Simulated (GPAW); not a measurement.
# X-ray absorption near the B K edge of AgB₂ with and without a core hole

AgB₂ (space group P6/mmm, No. 191), with a = 3.000 Å and c = 3.240 Å. The nearest neighbours of the B atom in question are three B at 1.73 Å. GPAW gave the spectrum, with PBE and dipole transitions into the empty bands. The lines are broadened by a Gaussian of 0.9 eV full width that widens to 3.5 eV at 25 eV.

Both curves are for the same site and scaled to the same mean over the first 18 eV, so a change of the whole doesn't show. Each counts energy from its own Fermi level.

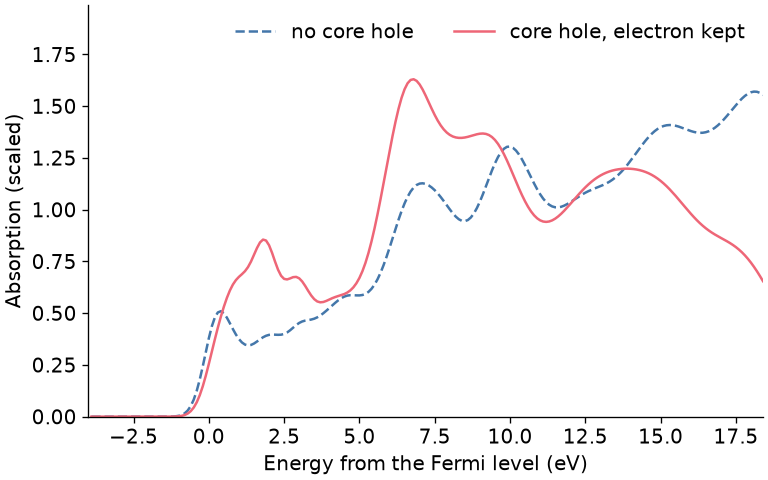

With the hole, the first 6 eV of the scaled curve hold 40 % more weight than without it. Point by point the curves differ by up to 54 % of the greatest height. A core hole attracts the excited electron and pulls the empty states of its atom down. A strong maximum moves from 7.1 to 6.8 eV and grows to 1.4 times its height. Only 6.1 Å part a hole from its images, so a larger cell could change the shape somewhat.

Unless a measurement is named, the values are calculated.

Measured cost of the runs behind these results (GPAW, PBE, AgB2, cutoff 430 eV), all on 4 MPI ranks of Arm Neoverse V2, shared host:

| run | atoms | k-mesh | spectrum's k-mesh | empty bands | core hole | wall time |
| --- | --- | --- | --- | --- | --- | --- |
| SCF | 3 | 9×9×8 | – | – | – | 4.3 s |
| core-level spectrum | 3 | 13×13×10 | 12×12×9 | 18 | – | 15 s |
| core-level spectrum | 27 | 4×4×4 | 5×5×5 | 138 | XCH | 12 min |
